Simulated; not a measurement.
# Molecular dynamics, with input and output: AlPH$_{3}$F$_{3}$

- system: AlPH$_{3}$F$_{3}$, SMILES [F][Al-]([F])([F])[PH3+]
- method: RKS PBE-d4/def2-SVP

The geometry comes from this level: PBE0-D4/def2-TZVP. Figures and captions count atoms from 1; the log counts them from 0 in places.

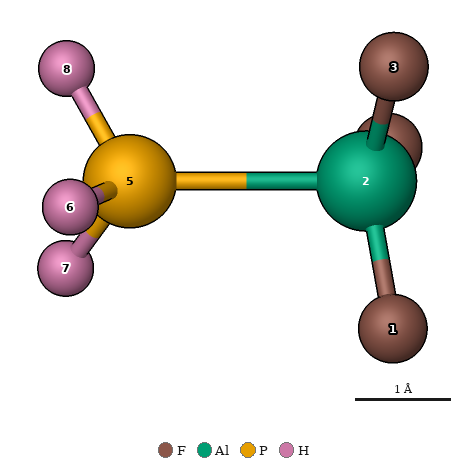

**Figure 1.** The starting structure (ball-and-stick view, seen on its broad side; atoms are numbered from 1 in the order of the input). Sticks mark near contacts.

### Input file
```yaml
crystal:
  periodic: [false, false, false]
  atoms:
    - {symbol: F, position_ang: [-0.395514, -2.177164, 0.721043]}
    - {symbol: Al, position_ang: [0.738936, -1.194770, 0.031547]}
    - {symbol: F, position_ang: [1.998456, -0.701531, 0.979106]}
    - {symbol: F, position_ang: [1.026586, -1.378725, -1.584324]}
    - {symbol: P, position_ang: [-0.562193, 0.929307, -0.037106]}
    - {symbol: H, position_ang: [-1.021969, 1.456985, 1.183122]}
    - {symbol: H, position_ang: [-1.759536, 0.941634, -0.775352]}
    - {symbol: H, position_ang: [0.067433, 2.067065, -0.573634]}
basis:
  gaussian: {orbitals: def2-SVP}
hamiltonian: {xc: {name: PBE}, dispersion: d4}
md: {timestep: 2 fs, n_steps: 30, ensemble: nvt_nose_hoover, temperature: 700, initial_velocities: maxwell_boltzmann, seed: 458}
```

Launch command:
```bash
dft run in.yaml --threads 4 --pin off --events-out ev --progress --plain --max-ram 10444MiB
```

### What the program printed
```
Functional definition: PBE
  name "PBE"
  cite "Perdew, Burke & Ernzerhof, Phys. Rev. Lett. 77, 3865 (1996) doi:10.1103/PhysRevLett.77.3865"
  parent pbe
  parameter kappa = 0.804
  parameter beta = 0.06672455060314922
  exchange = pbe_x(kappa = kappa, mu = beta*pi^2/3)
  correlation = pbe_c(beta = beta)
1018 factors; their error is unknown
mean field evaluation 1: about -24057.8128 eV, gradient 6.3e1 eV
mean field evaluation 2: about -24033.2148 eV, gradient 1.4e2 eV
mean field evaluation 4: about -24063.8460 eV, gradient 2.8e0 eV
mean field evaluation 8: about -24063.8757 eV, gradient 3.0e-2 eV
mean field -24063.82690731 eV, -884.3293277959 hartree, gradient 2.7e-5 eV, S^2 0.000000; 0 other end points of the search recorded, 0 dependent functions left out
the calculation of the forces begins
reference -24063.82695138 eV, -884.3293294154 hartree; 29, 29 occupied and 64, 64 virtual orbitals, 1018 factors
md step     0: t =     0.00 fs  T =   700.0 K  F+E_penalty+E_count = -24063.98145201 eV  E_kin = 0.542892 eV  conserved = -24063.43856001 eV  (23 SCF iters)
these checks for a lower state are left out or cut short: starts, cluster_reference, orbital_swaps, neighbouring_geometries, increment
1018 factors; their error is unknown
mean field evaluation 16: about -24063.7005 eV, gradient 5.2e0 eV
mean field -24063.71406464 eV, -884.3251809044 hartree, gradient 6.4e-5 eV, S^2 0.000000; 0 other end points of the search recorded, 0 dependent functions left out
the calculation of the forces begins
reference -24063.71410837 eV, -884.3251825112 hartree; 29, 29 occupied and 64, 64 virtual orbitals, 1018 factors
md step     1: t =     2.00 fs  T =   581.2 K  F+E_penalty+E_count = -24063.86762247 eV  E_kin = 0.450760 eV  conserved = -24063.41686999 eV  (24 SCF iters, 5 dispersion substeps)
[... from here on the SCF iterations and repeated set-up lines of each step are left out, up to the last step ...]
md step     2: t =     4.00 fs  T =   318.2 K  F+E_penalty+E_count = -24063.64230726 eV  E_kin = 0.246747 eV  conserved = -24063.39562154 eV  (24 SCF iters, 5 dispersion substeps)
md step     3: t =     6.00 fs  T =   293.3 K  F+E_penalty+E_count = -24063.62805735 eV  E_kin = 0.227446 eV  conserved = -24063.40080729 eV  (25 SCF iters, 5 dispersion substeps)
md step     4: t =     8.00 fs  T =   407.4 K  F+E_penalty+E_count = -24063.74187676 eV  E_kin = 0.315978 eV  conserved = -24063.42637746 eV  (25 SCF iters, 5 dispersion substeps)
md step     5: t =    10.00 fs  T =   317.4 K  F+E_penalty+E_count = -24063.65540652 eV  E_kin = 0.246140 eV  conserved = -24063.41013161 eV  (25 SCF iters, 5 dispersion substeps)
md step     6: t =    12.00 fs  T =   350.7 K  F+E_penalty+E_count = -24063.66069154 eV  E_kin = 0.271964 eV  conserved = -24063.39006328 eV  (24 SCF iters, 5 dispersion substeps)
md step     7: t =    14.00 fs  T =   637.5 K  F+E_penalty+E_count = -24063.93220290 eV  E_kin = 0.494412 eV  conserved = -24063.43996751 eV  (23 SCF iters, 5 dispersion substeps)
md step     8: t =    16.00 fs  T =   571.9 K  F+E_penalty+E_count = -24063.85452010 eV  E_kin = 0.443517 eV  conserved = -24063.41426082 eV  (25 SCF iters, 5 dispersion substeps)
md step     9: t =    18.00 fs  T =   386.4 K  F+E_penalty+E_count = -24063.69179543 eV  E_kin = 0.299655 eV  conserved = -24063.39631364 eV  (24 SCF iters, 5 dispersion substeps)
md step    10: t =    20.00 fs  T =   410.6 K  F+E_penalty+E_count = -24063.71928423 eV  E_kin = 0.318461 eV  conserved = -24063.40586704 eV  (24 SCF iters, 5 dispersion substeps)
md step    11: t =    22.00 fs  T =   461.3 K  F+E_penalty+E_count = -24063.78459678 eV  E_kin = 0.357785 eV  conserved = -24063.43292410 eV  (24 SCF iters, 5 dispersion substeps)
md step    12: t =    24.00 fs  T =   213.6 K  F+E_penalty+E_count = -24063.55989314 eV  E_kin = 0.165671 eV  conserved = -24063.40123606 eV  (24 SCF iters, 5 dispersion substeps)
md step    13: t =    26.00 fs  T =   177.6 K  F+E_penalty+E_count = -24063.52235051 eV  E_kin = 0.137745 eV  conserved = -24063.39222776 eV  (24 SCF iters, 5 dispersion substeps)
md step    14: t =    28.00 fs  T =   425.4 K  F+E_penalty+E_count = -24063.75589998 eV  E_kin = 0.329938 eV  conserved = -24063.43467261 eV  (23 SCF iters, 5 dispersion substeps)
md step    15: t =    30.00 fs  T =   374.0 K  F+E_penalty+E_count = -24063.68727225 eV  E_kin = 0.290061 eV  conserved = -24063.40746563 eV  (25 SCF iters, 5 dispersion substeps)
md step    16: t =    32.00 fs  T =   308.9 K  F+E_penalty+E_count = -24063.62172706 eV  E_kin = 0.239603 eV  conserved = -24063.39380363 eV  (25 SCF iters, 5 dispersion substeps)
md step    17: t =    34.00 fs  T =   485.5 K  F+E_penalty+E_count = -24063.77203436 eV  E_kin = 0.376568 eV  conserved = -24063.40895028 eV  (24 SCF iters, 5 dispersion substeps)
md step    18: t =    36.00 fs  T =   619.9 K  F+E_penalty+E_count = -24063.90226438 eV  E_kin = 0.480780 eV  conserved = -24063.43759542 eV  (24 SCF iters, 5 dispersion substeps)
md step    19: t =    38.00 fs  T =   391.4 K  F+E_penalty+E_count = -24063.68097447 eV  E_kin = 0.303573 eV  conserved = -24063.39598206 eV  (25 SCF iters, 5 dispersion substeps)
md step    20: t =    40.00 fs  T =   352.5 K  F+E_penalty+E_count = -24063.65575810 eV  E_kin = 0.273381 eV  conserved = -24063.40288290 eV  (24 SCF iters, 5 dispersion substeps)
md step    21: t =    42.00 fs  T =   478.5 K  F+E_penalty+E_count = -24063.77765260 eV  E_kin = 0.371092 eV  conserved = -24063.42935880 eV  (25 SCF iters, 5 dispersion substeps)
md step    22: t =    44.00 fs  T =   340.7 K  F+E_penalty+E_count = -24063.64139804 eV  E_kin = 0.264246 eV  conserved = -24063.40231028 eV  (25 SCF iters, 5 dispersion substeps)
md step    23: t =    46.00 fs  T =   276.4 K  F+E_penalty+E_count = -24063.57962344 eV  E_kin = 0.214382 eV  conserved = -24063.39228727 eV  (24 SCF iters, 5 dispersion substeps)
md step    24: t =    48.00 fs  T =   471.3 K  F+E_penalty+E_count = -24063.74683944 eV  E_kin = 0.365513 eV  conserved = -24063.41081832 eV  (25 SCF iters, 5 dispersion substeps)
md step    25: t =    50.00 fs  T =   589.0 K  F+E_penalty+E_count = -24063.85945568 eV  E_kin = 0.456778 eV  conserved = -24063.43576899 eV  (25 SCF iters, 5 dispersion substeps)
md step    26: t =    52.00 fs  T =   379.0 K  F+E_penalty+E_count = -24063.64716456 eV  E_kin = 0.293938 eV  conserved = -24063.38969019 eV  (24 SCF iters, 5 dispersion substeps)
md step    27: t =    54.00 fs  T =   388.6 K  F+E_penalty+E_count = -24063.67218503 eV  E_kin = 0.301368 eV  conserved = -24063.41007991 eV  (24 SCF iters, 5 dispersion substeps)
md step    28: t =    56.00 fs  T =   468.7 K  F+E_penalty+E_count = -24063.74637651 eV  E_kin = 0.363490 eV  conserved = -24063.42541896 eV  (24 SCF iters, 5 dispersion substeps)
md step    29: t =    58.00 fs  T =   302.1 K  F+E_penalty+E_count = -24063.58715997 eV  E_kin = 0.234321 eV  conserved = -24063.39841707 eV  (24 SCF iters, 5 dispersion substeps)
these checks for a lower state are left out or cut short: starts, cluster_reference, orbital_swaps, neighbouring_geometries, increment
1018 factors; their error is unknown
mean field -24063.39227885 eV, -884.3133554948 hartree, gradient 5.5e-5 eV, S^2 0.000000; 0 other end points of the search recorded, 0 dependent functions left out
the calculation of the forces begins
reference -24063.39232190 eV, -884.3133570768 hartree; 29, 29 occupied and 64, 64 virtual orbitals, 1018 factors
1018 factors; their error is unknown
mean field evaluation 192: about -24063.4409 eV, gradient 1.3e-1 eV
mean field -24063.39227885 eV, -884.3133554948 hartree, gradient 5.5e-5 eV, S^2 0.000000; 1 other end points of the search recorded, 0 dependent functions left out
the calculation of the forces begins
reference -24063.39232190 eV, -884.3133570768 hartree; 29, 29 occupied and 64, 64 virtual orbitals, 1018 factors
md step    30: t =    60.00 fs  T =   258.8 K  F+E_penalty+E_count = -24063.54424393 eV  E_kin = 0.200728 eV  conserved = -24063.39142700 eV  (27 SCF iters, 5 dispersion substeps)
```

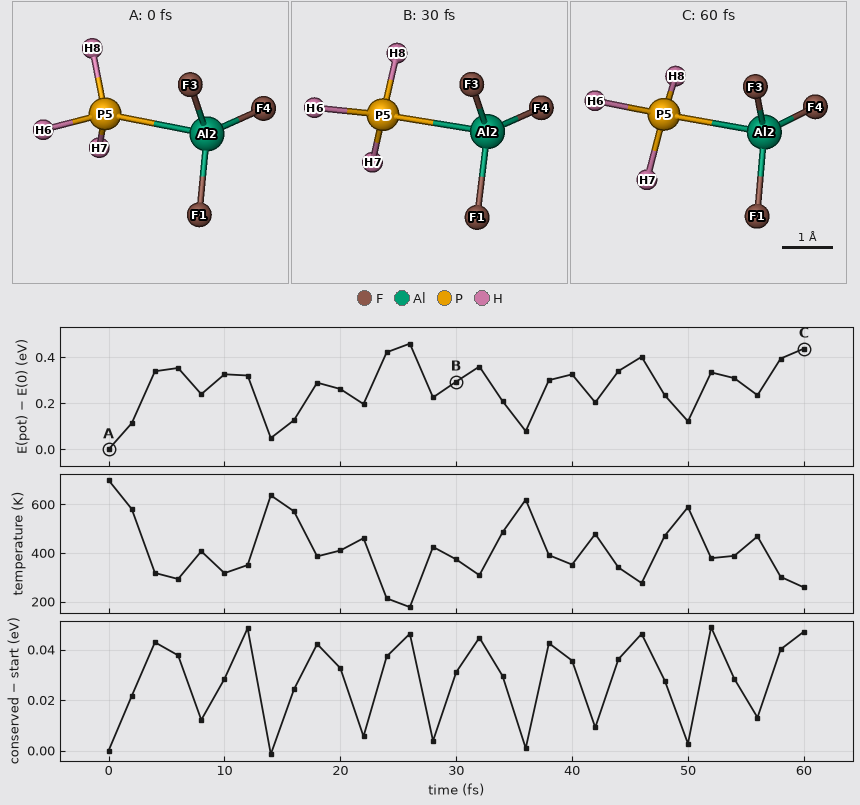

**Figure 2.** Frames of the molecular dynamics (ball-and-stick, seen at a tilt) above the curves, on which the letters mark them. The trajectory kept here has 31 frames over 60 fs. The temperature starts at 700 K, ranges from 178 to 700 K and averages 405 K over the second half. The potential energy ends 0.437 eV above its first value. The conserved quantity stays within 0.05 eV. After an unweighted best fit of the last frame on the first, the root-mean-square displacement is 0.46 Å.

```
Total energy: -24063.54428698 eV, -884.3189416903 hartree
Atom 0 at    -0.417233    -2.197083     0.728082 Å, force     0.558354     0.557647    -0.269158 eV/Å
Atom 1 at     0.791647    -1.176154     0.080049 Å, force    -1.867295    -0.651430     0.259064 eV/Å
Atom 2 at     2.084719    -0.873183     1.027290 Å, force     1.074453     0.344455     0.809562 eV/Å
Atom 3 at     0.993343    -1.234757    -1.555478 Å, force     0.174223    -0.089624    -0.977747 eV/Å
Atom 4 at    -0.609007     0.953874    -0.122878 Å, force    -0.741005     0.453519     0.852179 eV/Å
Atom 5 at    -0.656091     1.918568     1.108822 Å, force     0.057612    -0.778853    -2.017486 eV/Å
Atom 6 at    -2.019543     0.540308    -0.067326 Å, force     0.764482     0.294808    -0.135581 eV/Å
Atom 7 at    -0.600855     1.650808    -1.454555 Å, force    -0.020824    -0.130522     1.479166 eV/Å
Dipole moment:    -0.597854     1.033624    -0.081896 e Å
```

### Trajectory as extended XYZ (Å, eV, eV/Å), 12 of the 31 frames kept, from step=0 to step=30
```
8
Properties=species:S:1:pos:R:3:forces:R:3 step=0 time_fs=0.0 energy=-24063.98145 temperature=700.0
F    -0.3955   -2.1772    0.7210   -0.5787  -0.4652   0.3424
Al    0.7389   -1.1948    0.0315   -0.1241   0.2038  -0.0077
F     1.9985   -0.7015    0.9791    0.6118   0.2686   0.4709
F     1.0266   -1.3787   -1.5843    0.1286  -0.0682  -0.8040
P    -0.5622    0.9293   -0.0371    0.3189  -0.5210   0.0173
H    -1.0220    1.4570    1.1831   -0.1534   0.1849   0.3590
H    -1.7595    0.9416   -0.7754   -0.3711   0.0326  -0.2186
H     0.0674    2.0671   -0.5736    0.1681   0.3645  -0.1593
8
Properties=species:S:1:pos:R:3:forces:R:3 step=3 time_fs=6.0 energy=-24063.62806 temperature=293.3
F    -0.3844   -2.1602    0.7093   -1.5268  -1.2804   0.8860
Al    0.7339   -1.2119    0.0399    1.8387   1.2404  -0.4278
F     2.0263   -0.7131    1.0049   -0.2678  -0.0618  -0.2041
F     1.0198   -1.3688   -1.5986   -0.0105   0.0295  -0.1881
P    -0.5767    0.9197   -0.0460   -0.2640   2.7859   1.1307
H    -0.9456    1.8013    1.1817    0.1577  -1.5846  -1.1943
H    -1.8489    0.9468   -0.7475    0.4483   0.1151   0.2163
H     0.0524    2.1825   -0.5452   -0.3755  -1.2441  -0.2187
8
Properties=species:S:1:pos:R:3:forces:R:3 step=5 time_fs=10.0 energy=-24063.65541 temperature=317.4
F    -0.3913   -2.1609    0.7098   -1.2967  -1.1121   0.7628
Al    0.7420   -1.2154    0.0428    1.8141   1.2090  -0.4454
F     2.0433   -0.7211    1.0208   -0.5347  -0.1608  -0.4253
F     1.0154   -1.3619   -1.6108   -0.0382   0.0588   0.1725
P    -0.5873    0.9282   -0.0453   -0.0521  -1.3353  -0.5526
H    -0.8666    1.7719    0.9794   -0.7539   0.4350   1.9867
H    -1.8504    0.9709   -0.7018   -0.0270   0.0014  -0.0782
H    -0.0191    2.0555   -0.5672    0.8885   0.9040  -1.4205
8
Properties=species:S:1:pos:R:3:forces:R:3 step=8 time_fs=16.0 energy=-24063.85452 temperature=571.9
F    -0.4187   -2.1767    0.7206    0.0583  -0.0477   0.0159
Al    0.7713   -1.2092    0.0431    0.1951   0.1192   0.0301
F     2.0608   -0.7354    1.0383   -0.4507  -0.1316  -0.4301
F     1.0082   -1.3507   -1.6260    0.0005   0.0968   0.4483
P    -0.6017    0.9340   -0.0489    0.4811   2.0025   0.1669
H    -0.9185    1.8128    1.1379    0.3563  -0.8949  -1.0349
H    -1.8850    1.0004   -0.6646   -0.0642  -0.1793  -0.0303
H     0.0472    1.9966   -0.9067   -0.5765  -0.9651   0.8341
8
Properties=species:S:1:pos:R:3:forces:R:3 step=11 time_fs=22.0 energy=-24063.78460 temperature=461.3
F    -0.4457   -2.1940    0.7322    1.1501   0.7309  -0.5333
Al    0.8032   -1.2011    0.0435   -1.5569  -0.7091   0.2935
F     2.0706   -0.7521    1.0483   -0.0575  -0.0038  -0.1955
F     1.0010   -1.3377   -1.6334    0.0937   0.1021   0.5040
P    -0.6118    0.9527   -0.0540   -0.3093  -0.8493  -0.1554
H    -0.9093    1.6952    1.1448    0.3491   0.3059  -0.4878
H    -1.9316    0.9711   -0.6355    0.2786  -0.2505   0.1899
H    -0.0009    1.7466   -1.0642    0.0523   0.6739   0.3846
8
Properties=species:S:1:pos:R:3:forces:R:3 step=14 time_fs=28.0 energy=-24063.75590 temperature=425.4
F    -0.4529   -2.1988    0.7346    1.3890   0.8983  -0.6511
Al    0.8164   -1.2014    0.0475   -2.0137  -0.7881   0.3430
F     2.0790   -0.7690    1.0545    0.1002   0.0228  -0.0951
F     0.9955   -1.3229   -1.6317    0.1256   0.0721   0.4676
P    -0.6231    0.9609   -0.0631    0.8916  -1.2481  -0.1280
H    -0.8090    1.7377    1.1122    0.0798   0.4939  -0.2466
H    -1.9316    0.8593   -0.5609   -0.4382  -0.0424  -0.0744
H    -0.0276    1.7030   -1.1280   -0.1341   0.5915   0.3845
8
Properties=species:S:1:pos:R:3:forces:R:3 step=16 time_fs=32.0 energy=-24063.62173 temperature=308.9
F    -0.4439   -2.1931    0.7297    1.0783   0.7050  -0.5088
Al    0.8112   -1.2072    0.0526   -1.4384  -0.4822   0.3358
F     2.0855   -0.7802    1.0577   -0.0558  -0.0389  -0.1991
F     0.9930   -1.3121   -1.6258    0.0979   0.0484   0.4243
P    -0.6265    0.9551   -0.0719    0.7150   1.2786   0.4077
H    -0.7443    1.9271    1.1546   -0.0112  -1.1931  -1.8354
H    -1.9967    0.7703   -0.5197    0.4940   0.3274   0.1962
H    -0.0282    1.8347   -1.1571   -0.8797  -0.6452   1.1793
8
Properties=species:S:1:pos:R:3:forces:R:3 step=19 time_fs=38.0 energy=-24063.68097 temperature=391.4
F    -0.4157   -2.1751    0.7156   -0.0699  -0.1220   0.0863
Al    0.7898   -1.2199    0.0635    0.2368   0.5207  -0.0117
F     2.0937   -0.7978    1.0589   -0.4134  -0.1418  -0.4008
F     0.9907   -1.2952   -1.6105    0.0551  -0.0073   0.3171
P    -0.6254    0.9546   -0.0815    0.6269  -2.6461  -0.4328
H    -0.6685    1.9353    0.8207   -0.4979   1.4009   2.2613
H    -1.9790    0.7280   -0.4126   -0.3109   0.2337  -0.0798
H    -0.2283    1.9003   -0.9729    0.3733   0.7618  -1.7395
8
Properties=species:S:1:pos:R:3:forces:R:3 step=22 time_fs=44.0 energy=-24063.64140 temperature=340.7
F    -0.3888   -2.1594    0.7031   -1.4020  -1.0980   0.7888
Al    0.7714   -1.2261    0.0741    1.8397   1.3760  -0.5072
F     2.0948   -0.8181    1.0531   -0.5140  -0.1233  -0.3932
F     0.9895   -1.2782   -1.5894    0.0289  -0.0180   0.0565
P    -0.6166    0.9414   -0.0931   -0.1477   2.9252   0.0893
H    -0.7245    2.1120    0.9004    0.0612  -1.6411  -0.6295
H    -2.0273    0.7645   -0.3161    0.1933  -0.0022   0.0354
H    -0.4025    2.0250   -1.1307   -0.0594  -1.4186   0.5600
8
Properties=species:S:1:pos:R:3:forces:R:3 step=25 time_fs=50.0 energy=-24063.85946 temperature=589.0
F    -0.3852   -2.1622    0.7039   -1.2548  -1.0086   0.7346
Al    0.7740   -1.2158    0.0791    1.0123   1.0676  -0.3744
F     2.0874   -0.8406    1.0406    0.0372   0.0843   0.0419
F     0.9889   -1.2614   -1.5675    0.1153  -0.0351  -0.5057
P    -0.6089    0.9502   -0.1047   -0.8674  -0.3119   0.3719
H    -0.7733    1.9201    0.9206    0.3140   0.2159   0.1492
H    -2.0389    0.7929   -0.2171    0.2569  -0.4054  -0.0001
H    -0.5630    1.8011   -1.2184    0.3865   0.3933  -0.4174
8
Properties=species:S:1:pos:R:3:forces:R:3 step=27 time_fs=54.0 energy=-24063.67218 temperature=388.6
F    -0.3960   -2.1745    0.7121   -0.4431  -0.3588   0.3075
Al    0.7839   -1.2009    0.0795   -0.5160   0.3088  -0.0497
F     2.0821   -0.8552    1.0321    0.6399   0.2543   0.4849
F     0.9895   -1.2504   -1.5572    0.1877  -0.0697  -0.8929
P    -0.6088    0.9578   -0.1113    0.2787  -2.4385  -0.5465
H    -0.7521    1.7792    0.9438    0.2026   1.8976   1.3073
H    -1.9894    0.7451   -0.1473   -0.6985  -0.6042  -0.0946
H    -0.6120    1.6561   -1.3075    0.3486   1.0106  -0.5162
8
Properties=species:S:1:pos:R:3:forces:R:3 step=30 time_fs=60.0 energy=-24063.54424 temperature=258.8
F    -0.4172   -2.1971    0.7281    0.5584   0.5576  -0.2692
Al    0.7916   -1.1762    0.0800   -1.8673  -0.6514   0.2591
F     2.0847   -0.8732    1.0273    1.0745   0.3445   0.8096
F     0.9933   -1.2348   -1.5555    0.1742  -0.0896  -0.9777
P    -0.6090    0.9539   -0.1229   -0.7410   0.4535   0.8522
H    -0.6561    1.9186    1.1088    0.0576  -0.7789  -2.0175
H    -2.0195    0.5403   -0.0673    0.7645   0.2948  -0.1356
H    -0.6009    1.6508   -1.4546   -0.0208  -0.1305   1.4792
```

### Results in brief

| quantity | value |
| --- | --- |
| outcome | finished |
| mean temperature over the second half | 405 K |
| trajectory | 30 steps, 60 fs |
| ensemble | nvt_nose_hoover |
| temperature in the input | 700 K |
| time step | 2 fs |
| potential energy (last step) | −24063.5443 eV |
| mean-field energy (last step) | −24063.3923 eV |
| dispersion energy (last step) | −0.1520 eV |
| SCF solution under orbital rotations (last step) | stable |
| largest force (length of the vector) (last step) | 2.163 eV/Å |
| dipole moment (last step) | 5.75 D |
| hardware | 4 threads of Arm Neoverse V2, 23 GiB of memory available, shared host |
| wall time | 19 s (CPU time 70 s) |
| peak memory | 0.41 GiB |

### Remarks

So short a trajectory is not equilibrated. The mean temperature stays far from the 700 K of the thermostat over the second half: the run isn't equilibrated.
